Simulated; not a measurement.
# Formation energy of B_P in BP

B on a P site (B_P) in BP (F4̄3m), in a supercell of 54 atoms. The energies are PBEsol results of an electronic-structure code, at geometries from r²SCAN. Formation energies are given under B-rich conditions. The solid line is the lowest formation energy, dotted lines continue each charge state, and the slope is the charge.

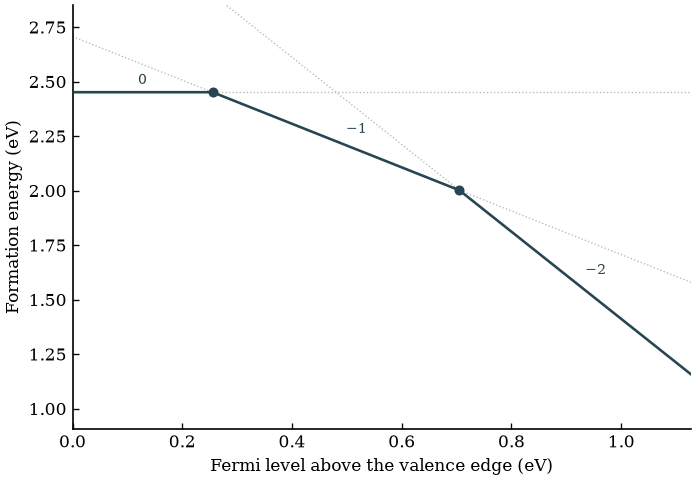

As the Fermi level rises through the gap, the lowest state goes 0 → −1 → −2. The transition levels are ε(0/−1) = 0.26 eV and ε(−1/−2) = 0.70 eV above the valence edge.

Charge states from +2 to −2 were run. In charge states +2 and +1 carriers would sit in a band of the host, so they are left out. Charged states carry corrections for the periodic images and the potential's zero, of up to 1.31 eV. The gap of 1.13 eV is that of PBEsol, which is as a rule too small; with a hybrid functional levels can move by several tenths of an eV too. Each limit is set by that element alone; where another compound of these elements is stable, the true range is narrower.

Unless a measurement is named, the values are calculated.

Measured cost of this study's runs, whether or not they are used above, all on 4 threads of Arm Neoverse V2, shared host:

| run | level | formula | atoms | charge | k-mesh | cutoff | wall time |
| --- | --- | --- | --- | --- | --- | --- | --- |
| SCF | PBEsol | B14P13 | 54 | -2 | 2×2×2 | 420 eV | 20 s |
| SCF | PBEsol, spin-polarised | B14P13 | 54 | -1 | 2×2×2 | 420 eV | 50 s |
| SCF | PBEsol | B14P13 | 54 | 0 | 2×2×2 | 420 eV | 20 s |
| SCF | PBEsol, spin-polarised | B14P13 | 54 | +1 | 2×2×2 | 420 eV | 54 s |
| SCF | PBEsol | B14P13 | 54 | +2 | 2×2×2 | 420 eV | 20 s |
| SCF | PBEsol, spin-polarised | B14P13 | 54 | 0 | 2×2×2 | 420 eV | 54 s |
| SCF | PBEsol, spin-polarised | B14P13 | 54 | +2 | 2×2×2 | 420 eV | 56 s |
| SCF and bands | PBEsol | BP | 2 | 0 | 6×6×6 | 420 eV | 1.2 s |
| place-levels (post-processing) | PBEsol | B14P13 | 54 | 0 | – | – | 0.32 s |

Each time is that of one step. Some steps read the files of earlier runs, which need not all be listed here.
